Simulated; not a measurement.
# Run report: Nb3N5, geometry relaxation (part 1 of 2)

The run: geometry relaxation of Nb3N5 (Cmcm, 16 atoms in the cell). Method and program: DFT r2SCAN, scalar-relativistic, plane waves, PAW, no spin polarisation.

The structure derives from a Materials Project entry. It belongs to a series of runs on one base structure; here: the database's cell, atoms relaxed.

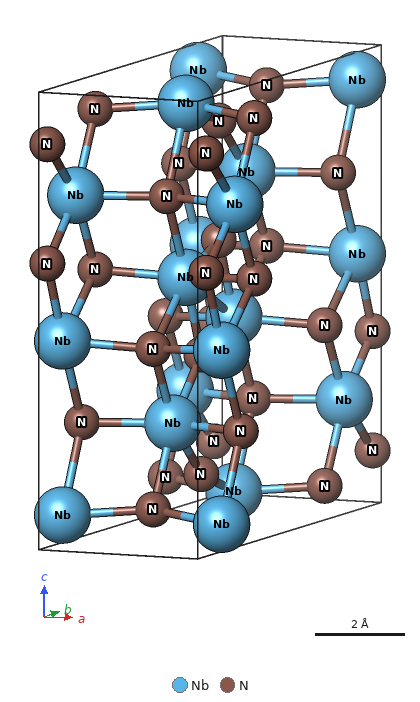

*The structure as given in the input (ball-and-stick view of the cell 2 times as large as that of the calculation, set on its symmetry axes, seen slightly off an axis).*

The input
```yaml
crystal:
  lattice:
    - [1.9496357324, -5.1993838396, 0.0]
    - [1.9496357324, 5.1993838396, 0.0]
    - [0.0, 0.0, 10.39362921]
  atoms:
    - { symbol: Nb, position: [0.86917183, 0.13082817, 0.44025594] }
    - { symbol: Nb, position: [0.86917183, 0.13082817, 0.05974406] }
    - { symbol: Nb, position: [0.79771981, 0.20228019, 0.75] }
    - { symbol: Nb, position: [0.20228019, 0.79771981, 0.25] }
    - { symbol: Nb, position: [0.13082817, 0.86917183, 0.55974406] }
    - { symbol: Nb, position: [0.13082817, 0.86917183, 0.94025594] }
    - { symbol: "N", position: [0.69121402, 0.30878598, 0.92544992] }
    - { symbol: "N", position: [0.95260278, 0.04739722, 0.61962194] }
    - { symbol: "N", position: [0.95260278, 0.04739722, 0.88037806] }
    - { symbol: "N", position: [0.69121402, 0.30878598, 0.57455009] }
    - { symbol: "N", position: [0.76452702, 0.23547298, 0.25] }
    - { symbol: "N", position: [0.04739722, 0.95260278, 0.38037806] }
    - { symbol: "N", position: [0.30878598, 0.69121402, 0.07455009] }
    - { symbol: "N", position: [0.30878598, 0.69121402, 0.42544991] }
    - { symbol: "N", position: [0.23547298, 0.76452702, 0.75] }
    - { symbol: "N", position: [0.04739722, 0.95260278, 0.11962194] }
basis:
  ecutwfc: 500
kpoints:
  mp_grid: { grid: [8, 8, 4] }
hamiltonian:
  xc: r2scan
scf:
  occupations: { method: gaussian, width: 0.02 }
output:
  forces: true
  stress: true
  eigenvalues: true
relax:
  adjacent_minimum: "off"
  f_tol: 0.01
  max_steps: 40
```

Launch command:
```bash
dft run input.yaml --threads 4 --pin off --max-ram 10240MiB --backend cpu --events-out ev --progress --plain --runs-dir out
```

The program's output
```
Warning: output.stress: scf.convergence.dr2_threshold = 1e-7 eV (the SCF's general default) is looser than the 1.6e-9 eV advised for a printed stress (1e-10 eV for each atom of the cell: 16). What an SCF threshold leaves in a stress goes as its square root, and in the free energy as the threshold itself, and one threshold admits the most on a small cell: of the crystals measured, under no hybrid functional and no lock of the moments, on runs that ended without the residual-converged pass, on stresses that held no estimate of that error, the worst erred by over 100 MPa in a component at 1e-7 eV an atom and by under 5 at 1e-10. Every solve of this run answers to scf.convergence.dr2_threshold, and the tensor of one is reported: a single SCF on the reported geometry and on this run's grids (its basis.xc_grid and basis.ecutrho_ratio typed), with scf.convergence.dr2_threshold at 1.6e-9 eV or tighter, prints it and tightens no other solve. Else set scf.convergence.dr2_threshold to 1.6e-9 eV or tighter. The threshold is an SCF's pass mark: one that does not reach it within its budget of iterations ends unconverged, or closes short of it on a stop that the run arms, and scf.convergence.dr2_threshold's page says what that costs each kind of run
Engine: dft, x86_64-unknown-linux-gnu
Pseudopotentials: kind: paw
Pseudopotential: Nb, paw, valence charge 13, recommended cutoff 500 eV (meta_gga), Nb.paw
Pseudopotential: N, paw, valence charge 5, recommended cutoff 500 eV (meta_gga), N.paw
Functional definition: r2SCAN
  parameter k0 = 0.174
  parameter k1 = 0.065
  parameter a1 = 4.9479
  exchange = r2scan_x(k0 = k0, k1 = k1, a1 = a1)
  correlation = r2scan_c
Crystal: 16 atoms, lattice volume = 210.718 Å³
Basis set: ecut = 500 eV, 5365 PW (Γ), exchange–correlation on 180×180×320 points (64 copies of the dense FFT grid, shifted against one another)
Bands: 80, of which v1, the nominal top of the filled ones, is band 64 counted from 1 (63 counted from 0)
Symmetry: 8 space group operations
Space group: Cmcm (ITA 63), of the structure as read, at distance tolerance 6.0e-5 Å
k-points: 63 of 256
Non-local potential: Nb, projectors of the file, l = 0: 3, l = 1: 2, l = 2: 2, l = 3: 1
Non-local potential: N, projectors of the file, l = 0: 2, l = 1: 2, l = 2: 1
PAW form: soft (Blöchl's): semilocal exchange-correlation on the pseudo side does not see the compensation charge
PAW frozen core: Nb, regenerated for the run's functional (the file was generated under x = pbe(κ = 0.804, μ = 0.2195149727645171), c = pbe(β = 0.06672455060314922))
PAW frozen core: N, regenerated for the run's functional (the file was generated under x = pbe(κ = 0.804, μ = 0.2195149727645171), c = pbe(β = 0.06672455060314922))
PAW one-centre angular grid: Nb, 590 points (default); XC on 160 Gauss nodes
PAW one-centre angular grid: N, 302 points (default); XC on 160 Gauss nodes
Initial density: superposition of atomic densities (neutral atoms: chi_scale 0, normalization atom), corrected by the library's trained network
Initial wavefunctions: pseudopotential atomic-orbital guess
Functional: x = r2scan, c = r2scan; τ floored in thin density (d = 2e-4 eV/Å³)
SCF iter   1: F=—  HF=-31247.106239 eV  |F-HF|=—  |Δ(HF+E_count)|=         —  Δρ=2.21e-2  dr2=1.36e0  dr2_τ=1.50e0  ethr=1.77e-3  ⟨swp⟩=6.8  Hψ=17973  notcnv=0  defer=145
preconditioner: auto → Resta (q_TF=auto, 2.511 Å⁻¹)  ε∞=7.2  [insulator: Δε(μ)=1.422 eV  Ē_g=9.214 eV  σ=0.020 eV  W_gap=1.00  n_scr=68 (ndim 8)  ℏωp=22.9 eV  f_vac=0.065  D(μ)=0.00/eV (n_scr^D=0)  ε∞_Penn≈7.2]
SCF iter   2: F=—  HF=-31246.980545 eV  |F-HF|=—  |Δ(HF+E_count)|=   1.26e-1  Δρ=8.99e-3  dr2=6.92e-2  dr2_τ=7.82e-2  ethr=1.06e-3  ⟨swp⟩=2.0  Hψ=8447  notcnv=0  defer=579
SCF iter   3: F=—  HF=-31246.979942 eV  |F-HF|=—  |Δ(HF+E_count)|=   6.03e-4  Δρ=4.36e-3  dr2=2.00e-2  dr2_τ=1.65e-3  ethr=5.41e-5  ⟨swp⟩=2.0  Hψ=7410  notcnv=0  defer=579
SCF iter   4: F=—  HF=-31246.980980 eV  |F-HF|=—  |Δ(HF+E_count)|=   1.04e-3  Δρ=1.88e-3  dr2=4.88e-3  dr2_τ=4.75e-4  ethr=1.56e-5  ⟨swp⟩=2.1  Hψ=6377  notcnv=0  defer=579
SCF iter   5: F=—  HF=-31246.980747 eV  |F-HF|=—  |Δ(HF+E_count)|=   2.34e-4  Δρ=3.97e-4  dr2=2.46e-4  dr2_τ=3.86e-5  ethr=3.81e-6  ⟨swp⟩=2.0  Hψ=6630  notcnv=0  defer=579
SCF iter   6: F=—  HF=-31246.980872 eV  |F-HF|=—  |Δ(HF+E_count)|=   1.26e-4  Δρ=9.51e-5  dr2=3.03e-5  dr2_τ=1.61e-6  ethr=1.92e-7  ⟨swp⟩=2.2  Hψ=7816  notcnv=0  defer=579
SCF iter   7: F=—  HF=-31246.980879 eV  |F-HF|=—  |Δ(HF+E_count)|=   7.26e-6  Δρ=3.65e-5  dr2=4.45e-6  dr2_τ=5.30e-7  ethr=2.37e-8  ⟨swp⟩=2.1  Hψ=6894  notcnv=0  defer=579
SCF iter   8: F=-31246.980879 eV  HF=-31246.980879 eV  |F-HF|=2.29e-7  |Δ(HF+E_count)|=   1.50e-7  Δρ=1.63e-5  dr2=7.63e-7  dr2_τ=6.82e-8  ethr=1.95e-9  ⟨swp⟩=11.8  Hψ=22147  notcnv=0
SCF 1 converged in 8 iterations: F = -31246.980879 eV  dr2 = 7.63e-7
  greatest PAW one-centre occupation: 1.001 electrons in one spin orbital (limit 2), on the Nb atom at site 3 (counted from 0), in its partial waves of l = 0
relax step   1: F+E_penalty+E_count = -31246.98087923 eV  Δ(F+E_penalty+E_count) = +0.000e0 eV  max|allowed force component| = 3.565e-1 eV/Å  Δτ_max = 0.0000 Å  (8 SCF iters, dr2 threshold 2.50e-6 eV, accepted)
Initial density: handed on by an earlier stage of this run
Initial wavefunctions: those handed on with the density
iter 1 solved again at ethr=1.13e-5 eV; its pass at ethr=3.10e-3 eV (dr2=1.45e-2 eV) is discarded
SCF iter   1: F=—  HF=-31246.948108 eV  |F-HF|=—  |Δ(HF+E_count)|=         —  Δρ=3.13e-3  dr2=1.50e-2  dr2_τ=1.92e-1  ethr=1.13e-5  ⟨swp⟩=2.0  Hψ=14437  notcnv=0  defer=577
preconditioner: auto → Resta (q_TF=auto, 2.511 Å⁻¹)  ε∞=7.5  [insulator: Δε(μ)=1.142 eV  Ē_g=8.979 eV  σ=0.020 eV  W_gap=1.00  n_scr=68 (ndim 8)  ℏωp=22.9 eV  f_vac=0.067  D(μ)=0.00/eV (n_scr^D=0)  ε∞_Penn≈7.5]
SCF iter   2: F=—  HF=-31246.991984 eV  |F-HF|=—  |Δ(HF+E_count)|=   4.39e-2  Δρ=1.95e-3  dr2=5.62e-3  dr2_τ=6.28e-4  ethr=1.13e-5  ⟨swp⟩=2.0  Hψ=8926  notcnv=0  defer=577
SCF iter   3: F=—  HF=-31246.992450 eV  |F-HF|=—  |Δ(HF+E_count)|=   4.66e-4  Δρ=8.59e-4  dr2=1.50e-3  dr2_τ=3.24e-4  ethr=4.39e-6  ⟨swp⟩=2.0  Hψ=6595  notcnv=0  defer=577
SCF iter   4: F=—  HF=-31246.992391 eV  |F-HF|=—  |Δ(HF+E_count)|=   5.85e-5  Δρ=1.89e-4  dr2=3.72e-5  dr2_τ=7.61e-6  ethr=1.18e-6  ⟨swp⟩=2.0  Hψ=6945  notcnv=0  defer=577
SCF iter   5: F=—  HF=-31246.992420 eV  |F-HF|=—  |Δ(HF+E_count)|=   2.83e-5  Δρ=6.56e-5  dr2=9.08e-6  dr2_τ=1.16e-6  ethr=6.21e-9  ⟨swp⟩=10.9  Hψ=22786  notcnv=0
SCF iter   6: F=-31246.992422 eV  HF=-31246.992424 eV  |F-HF|=1.41e-6  |Δ(HF+E_count)|=   4.04e-6  Δρ=3.23e-5  dr2=2.62e-6  dr2_τ=3.68e-7  ethr=6.21e-9  ⟨swp⟩=5.0  Hψ=18591  notcnv=0
SCF 2 converged in 6 iterations: F = -31246.992422 eV  dr2 = 2.62e-6
relax step   2: F+E_penalty+E_count = -31246.99242233 eV  Δ(F+E_penalty+E_count) = -1.154e-2 eV  max|allowed force component| = 1.654e-1 eV/Å  Δτ_max = 0.0236 Å  (6 SCF iters, dr2 threshold 7.94e-6 eV, accepted)
SCF iter   1: F=—  HF=-31246.984764 eV  |F-HF|=—  |Δ(HF+E_count)|=         —  Δρ=1.22e-3  dr2=1.66e-3  dr2_τ=3.71e-2  ethr=1.57e-5  ⟨swp⟩=3.0  Hψ=10244  notcnv=0  defer=582
preconditioner: auto → Resta (q_TF=auto, 2.511 Å⁻¹)  ε∞=7.5  [insulator: Δε(μ)=1.142 eV  Ē_g=8.973 eV  σ=0.020 eV  W_gap=1.00  n_scr=68 (ndim 8)  ℏωp=22.9 eV  f_vac=0.067  D(μ)=0.00/eV (n_scr^D=0)  ε∞_Penn≈7.5]
SCF iter   2: F=—  HF=-31246.996915 eV  |F-HF|=—  |Δ(HF+E_count)|=   1.22e-2  Δρ=8.05e-4  dr2=6.16e-4  dr2_τ=1.02e-4  ethr=1.30e-6  ⟨swp⟩=2.0  Hψ=10059  notcnv=0  defer=578
SCF iter   3: F=—  HF=-31246.997077 eV  |F-HF|=—  |Δ(HF+E_count)|=   1.62e-4  Δρ=3.09e-4  dr2=1.54e-4  dr2_τ=2.78e-5  ethr=4.81e-7  ⟨swp⟩=2.1  Hψ=6587  notcnv=0  defer=578
SCF iter   4: F=—  HF=-31246.997098 eV  |F-HF|=—  |Δ(HF+E_count)|=   2.15e-5  Δρ=6.99e-5  dr2=8.15e-6  dr2_τ=2.42e-6  ethr=1.20e-7  ⟨swp⟩=2.2  Hψ=7319  notcnv=0  defer=578
SCF iter   5: F=-31246.997100 eV  HF=-31246.997100 eV  |F-HF|=3.96e-7  |Δ(HF+E_count)|=   1.43e-6  Δρ=2.75e-5  dr2=8.78e-7  dr2_τ=1.30e-7  ethr=1.34e-9  ⟨swp⟩=9.4  Hψ=21544  notcnv=0
SCF 3 converged in 5 iterations: F = -31246.997100 eV  dr2 = 8.78e-7
relax step   3: F+E_penalty+E_count = -31246.99710018 eV  Δ(F+E_penalty+E_count) = -4.678e-3 eV  max|allowed force component| = 1.409e-1 eV/Å  Δτ_max = 0.0083 Å  (5 SCF iters, dr2 threshold 1.71e-6 eV, accepted)
SCF iter   1: F=—  HF=-31246.995517 eV  |F-HF|=—  |Δ(HF+E_count)|=         —  Δρ=4.96e-4  dr2=3.11e-4  dr2_τ=6.82e-3  ethr=1.59e-6  ⟨swp⟩=2.0  Hψ=10755  notcnv=0  defer=584
preconditioner: auto → Resta (q_TF=auto, 2.511 Å⁻¹)  ε∞=7.5  [insulator: Δε(μ)=1.150 eV  Ē_g=8.978 eV  σ=0.020 eV  W_gap=1.00  n_scr=68 (ndim 8)  ℏωp=22.9 eV  f_vac=0.067  D(μ)=0.00/eV (n_scr^D=0)  ε∞_Penn≈7.5]
SCF iter   2: F=—  HF=-31246.998350 eV  |F-HF|=—  |Δ(HF+E_count)|=   2.83e-3  Δρ=3.09e-4  dr2=7.31e-5  dr2_τ=1.85e-5  ethr=2.43e-7  ⟨swp⟩=2.0  Hψ=9828  notcnv=0  defer=584
SCF iter   3: F=—  HF=-31246.998374 eV  |F-HF|=—  |Δ(HF+E_count)|=   2.43e-5  Δρ=1.50e-4  dr2=1.90e-5  dr2_τ=3.64e-6  ethr=5.71e-8  ⟨swp⟩=2.3  Hψ=8317  notcnv=0  defer=584
SCF iter   4: F=-31246.998384 eV  HF=-31246.998385 eV  |F-HF|=7.87e-7  |Δ(HF+E_count)|=   1.07e-5  Δρ=2.51e-5  dr2=1.35e-6  dr2_τ=2.99e-7  ethr=3.34e-9  ⟨swp⟩=7.9  Hψ=22338  notcnv=0
SCF 4 converged in 4 iterations: F = -31246.998384 eV  dr2 = 1.35e-6
relax step   4: F+E_penalty+E_count = -31246.99838382 eV  Δ(F+E_penalty+E_count) = -1.284e-3 eV  max|allowed force component| = 9.897e-2 eV/Å  Δτ_max = 0.0054 Å  (4 SCF iters, dr2 threshold 4.27e-6 eV, accepted)
SCF iter   1: F=—  HF=-31246.988998 eV  |F-HF|=—  |Δ(HF+E_count)|=         —  Δρ=9.93e-4  dr2=1.35e-3  dr2_τ=2.59e-2  ethr=9.32e-6  ⟨swp⟩=2.6  Hψ=10267  notcnv=0  defer=595
preconditioner: auto → Resta (q_TF=auto, 2.511 Å⁻¹)  ε∞=7.5  [insulator: Δε(μ)=1.162 eV  Ē_g=8.987 eV  σ=0.020 eV  W_gap=1.00  n_scr=68 (ndim 8)  ℏωp=22.9 eV  f_vac=0.067  D(μ)=0.00/eV (n_scr^D=0)  ε∞_Penn≈7.5]
SCF iter   2: F=—  HF=-31246.999920 eV  |F-HF|=—  |Δ(HF+E_count)|=   1.09e-2  Δρ=6.18e-4  dr2=3.58e-4  dr2_τ=5.45e-5  ethr=1.05e-6  ⟨swp⟩=2.0  Hψ=10101  notcnv=0  defer=592
SCF iter   3: F=—  HF=-31246.999976 eV  |F-HF|=—  |Δ(HF+E_count)|=   5.56e-5  Δρ=2.23e-4  dr2=8.00e-5  dr2_τ=1.97e-5  ethr=2.80e-7  ⟨swp⟩=2.0  Hψ=6779  notcnv=0  defer=592
SCF iter   4: F=-31246.999982 eV  HF=-31246.999982 eV  |F-HF|=1.27e-7  |Δ(HF+E_count)|=   6.31e-6  Δρ=5.22e-5  dr2=4.01e-6  dr2_τ=7.63e-7  ethr=3.78e-9  ⟨swp⟩=8.3  Hψ=26272  notcnv=0
SCF 5 converged in 4 iterations: F = -31246.999982 eV  dr2 = 4.01e-6
relax step   5: F+E_penalty+E_count = -31246.99998213 eV  Δ(F+E_penalty+E_count) = -1.598e-3 eV  max|allowed force component| = 1.559e-2 eV/Å  Δτ_max = 0.0102 Å  (4 SCF iters, dr2 threshold 4.83e-6 eV, accepted)
SCF iter   1: F=—  HF=-31246.999925 eV  |F-HF|=—  |Δ(HF+E_count)|=         —  Δρ=1.33e-4  dr2=2.34e-5  dr2_τ=2.29e-4  ethr=1.91e-7  ⟨swp⟩=2.0  Hψ=8820  notcnv=0
preconditioner: auto → Resta (q_TF=auto, 2.511 Å⁻¹)  ε∞=7.5  [insulator: Δε(μ)=1.165 eV  Ē_g=8.989 eV  σ=0.020 eV  W_gap=1.00  n_scr=68 (ndim 8)  ℏωp=22.9 eV  f_vac=0.067  D(μ)=0.00/eV (n_scr^D=0)  ε∞_Penn≈7.5]
SCF iter   2: F=—  HF=-31247.000035 eV  |F-HF|=—  |Δ(HF+E_count)|=   1.10e-4  Δρ=8.35e-5  dr2=9.78e-6  dr2_τ=7.69e-7  ethr=1.83e-8  ⟨swp⟩=2.0  Hψ=9672  notcnv=0
SCF iter   3: F=—  HF=-31247.000036 eV  |F-HF|=—  |Δ(HF+E_count)|=   9.02e-7  Δρ=3.38e-5  dr2=2.81e-6  dr2_τ=6.39e-7  ethr=7.64e-9  ⟨swp⟩=2.0  Hψ=6945  notcnv=0
SCF iter   4: F=—  HF=-31247.000036 eV  |F-HF|=—  |Δ(HF+E_count)|=   2.99e-7  Δρ=8.71e-6  dr2=1.14e-7  dr2_τ=2.54e-8  ethr=2.20e-9  ⟨swp⟩=2.0  Hψ=6792  notcnv=0
SCF iter   5: F=-31247.000036 eV  HF=-31247.000036 eV  |F-HF|=1.16e-8  |Δ(HF+E_count)|=   7.56e-8  Δρ=3.55e-6  dr2=2.78e-8  dr2_τ=2.34e-9  ethr=7.81e-11  ⟨swp⟩=7.7  Hψ=18822  notcnv=0
SCF 6 converged in 5 iterations: F = -31247.000036 eV  dr2 = 2.78e-8
relax step   6: F+E_penalty+E_count = -31247.00003566 eV  Δ(F+E_penalty+E_count) = -5.353e-5 eV  max|allowed force component| = 4.734e-3 eV/Å  Δτ_max = 0.0008 Å  (5 SCF iters, accepted)
iter 1 solved again at ethr=2.17e-11 eV; its pass at ethr=3.10e-3 eV (dr2=2.78e-8 eV) is discarded
SCF iter   1: F=—  HF=-31247.000036 eV  |F-HF|=—  |Δ(HF+E_count)|=         —  Δρ=3.55e-6  dr2=2.78e-8  dr2_τ=2.34e-9  ethr=2.17e-11  ⟨swp⟩=1.0  Hψ=13971  notcnv=0
SCF iter   2: F=-31247.000036 eV  HF=-31247.000036 eV  |F-HF|=6.75e-9  |Δ(HF+E_count)|=   8.05e-9  Δρ=2.28e-6  dr2=1.32e-8  dr2_τ=4.62e-10  ethr=2.17e-11  ⟨swp⟩=3.0  Hψ=11595  notcnv=0
SCF 7 converged in 2 iterations: F = -31247.000036 eV  dr2 = 1.32e-8
```

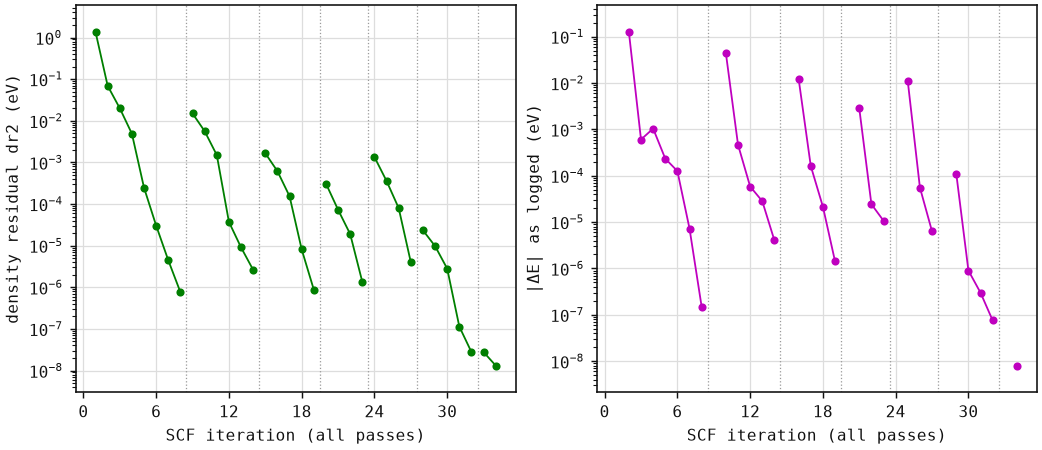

*Convergence of the self-consistent field: density residual dr2 and size of the energy change against the SCF iteration. Dotted lines part the SCF passes that the log prints in full.*

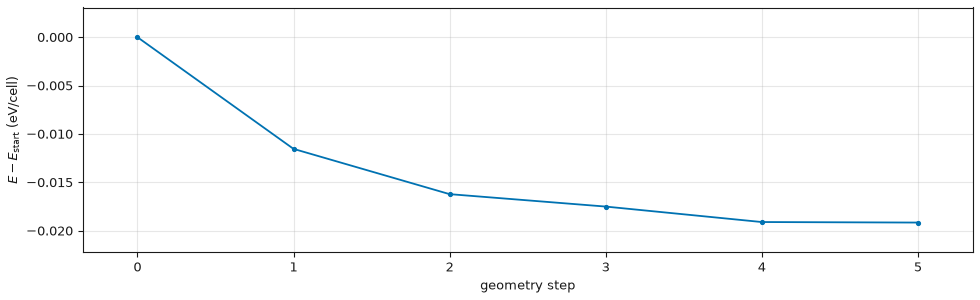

*Progress of the relaxation, step by step (the first geometry is step 0 here and step 1 in the log).*

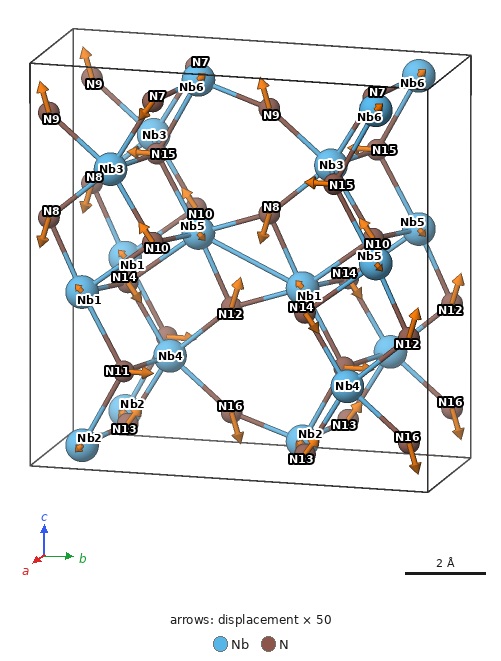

*The starting structure with the displacements as orange arrows, magnified 50 times (ball-and-stick view of the cell 2 times as large as that of the calculation, set on its symmetry axes, seen slightly off an axis).*

The largest moves, 0.017 Å, are those of N8, N9, N12 and N16. Largest moves by element: N 0.017 Å, Nb 0.005 Å. The cell stays as it was. Among the contacts that change: Nb1–N8 2.056 → 2.038 Å, Nb3–N8 2.105 → 2.119 Å, Nb3–N10 2.134 → 2.120 Å, Nb1–N11 2.257 → 2.270 Å. The space group stays Cmcm (No. 63). Over 5 geometry steps the energy falls by 19.2 meV per cell of the calculation. Largest force component: 0.36 eV/Å at the start, 0.0047 eV/Å at the end. (Atoms are counted from 1 in the order of the input.)

Cost: the r2SCAN relaxation behind this (16 atoms in its input) needed 7.7 min on 4 threads of Intel Xeon at 2.5 GHz (Skylake/Cascade Lake), with a peak memory of 2 GiB. The host was shared, so the time is rough. The program was a development build.
